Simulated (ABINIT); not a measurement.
Related calculations, starting from In2S3 (R-3c).

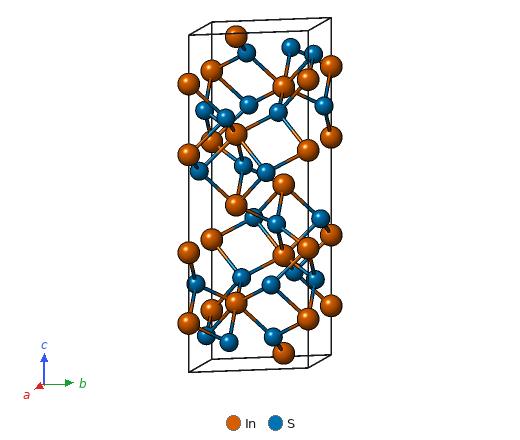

The structure (indium orange, sulfur blue). Some periodic images of atoms are drawn too.

```cif
data_structure
_symmetry_space_group_name_H-M 'P 1'
_symmetry_Int_Tables_number 1
_cell_length_a 6.9749
_cell_length_b 6.9749
_cell_length_c 6.9749
_cell_angle_alpha 56.111
_cell_angle_beta 56.111
_cell_angle_gamma 56.111
_cell_volume 218.33
loop_
_atom_site_label
_atom_site_type_symbol
_atom_site_fract_x
_atom_site_fract_y
_atom_site_fract_z
_atom_site_occupancy
In1 In 0.35500 0.35500 0.35500 1
In2 In 0.14500 0.14500 0.14500 1
In3 In 0.64500 0.64500 0.64500 1
In4 In 0.85500 0.85500 0.85500 1
S5 S 0.56000 0.94000 0.25000 1
S6 S 0.25000 0.56000 0.94000 1
S7 S 0.94000 0.25000 0.56000 1
S8 S 0.44000 0.06000 0.75000 1
S9 S 0.75000 0.44000 0.06000 1
S10 S 0.06000 0.75000 0.44000 1
```

The cell and positions come from the Crystallography Open Database and are kept as given unless a step says otherwise.

G0W0 on PBEsol (2×2×2 mesh, Godby-Needs plasmon pole), bands and screening cutoff raised together. Program: ABINIT 10.8.3.

```csv
run,1000 / bands,G0W0 gap (eV)
"507 bands, screening to 149.7 eV",1.972,1.538
"368 bands, screening to 116.7 eV",2.717,1.556
"268 bands, screening to 89.8 eV",3.731,1.588
"148 bands, screening to 50.9 eV",6.757,1.655
"115 bands, screening to 37.6 eV",8.696,1.666
```

Q: Fit the values against 1000 / bands by a straight line and predict the withheld run, 195 bands, screening to 67.5 eV (1000 / bands = 5.128). How good is the prediction?

Least squares: the means are x = 4.775 and y = 1.601 eV; Σ(x − x̄)(y − ȳ) = 0.6446 and Σ(x − x̄)² = 32.48, so the slope is 0.01985.

G0W0: 1.506 +0.01985 x eV, with an r.m.s. residual of 0.010 eV. It predicts 1.608 eV; the run gave 1.623 eV, a miss of +0.015 eV, 12 % of the range of the series. The form holds roughly.

With all rows in place the slope between neighbours lies between +0.005673 and +0.03156, so the series is no line and its intercept is not to be trusted; the two rows nearest to it give 1.490 eV.

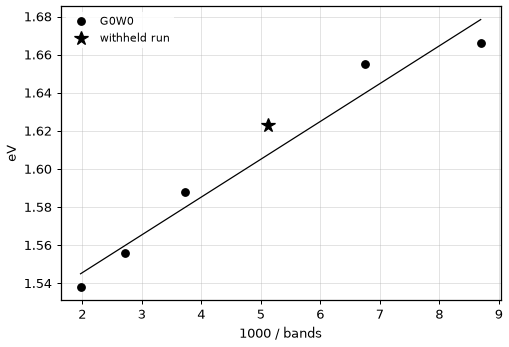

The fit and the withheld run.

Limits: not at the basis limit; mesh may overstate the screening; no spin-orbit coupling; coarse k mesh.

Wall times in the study that this comes from, which may hold more runs than are used here (ABINIT, PBEsol, In2S3, 10 atoms, cutoff 33 Ha), all on 4 MPI ranks of Arm Neoverse V2, shared host:

| run | k-mesh | bands | screening cutoff | frequencies | wall time |
| --- | --- | --- | --- | --- | --- |
| SCF | 4×4×4 | – | – | – | 3.9 min |
| states at fixed density | 2×2×2 | 557 | – | – | 9.4 min |
| screening | 2×2×2 | 115 | 1.4 Ha | plasmon pole | 80 s |
| G0W0 self-energy | 2×2×2 | 115 | 1.4 Ha | plasmon pole | 14 s |
| screening | 2×2×2 | 148 | 1.9 Ha | plasmon pole | 2.1 min |
| G0W0 self-energy | 2×2×2 | 148 | 1.9 Ha | plasmon pole | 18 s |
| screening | 2×2×2 | 195 | 2.5 Ha | plasmon pole | 3.3 min |
| G0W0 self-energy | 2×2×2 | 195 | 2.5 Ha | plasmon pole | 27 s |
| screening | 2×2×2 | 268 | 3.3 Ha | plasmon pole | 5.2 min |
| G0W0 self-energy | 2×2×2 | 268 | 3.3 Ha | plasmon pole | 54 s |
| screening | 2×2×2 | 368 | 4.3 Ha | plasmon pole | 8.2 min |
| G0W0 self-energy | 2×2×2 | 368 | 4.3 Ha | plasmon pole | 2.3 min |
| screening | 2×2×2 | 507 | 5.5 Ha | plasmon pole | 14 min |
| G0W0 self-energy | 2×2×2 | 507 | 5.5 Ha | plasmon pole | 6.1 min |

Each time is that of one step. Some steps read the files of earlier runs, which need not all be listed here.

[Paths, hosts, dates, memory and timing lines, banners, echoed tables and standing remarks are left out of the program output.]

[Logs are printed without paths, hosts, clocks, repeated set-up lines and the standing remarks that a program may print on its own settings, such as how far it seeks lower states.]

[Runs of the session that timed out or met a known fault of the program may be left out.]

[Hosts, paths, dates, database ids (printed as entryN), source tags and the programs' standing remarks are cut or masked in the printed files.]

[G0W0 gaps are taken among the corrected bands and points alone; a level outside them can change the order at an edge.]

[Where the unnamed code stands beside ABINIT at settings called matched, ABINIT's density can come from a denser mesh and the files from another edition; pairs whose starting gaps differed by over 0.03 eV were left out, so agreement reads better than it is.]
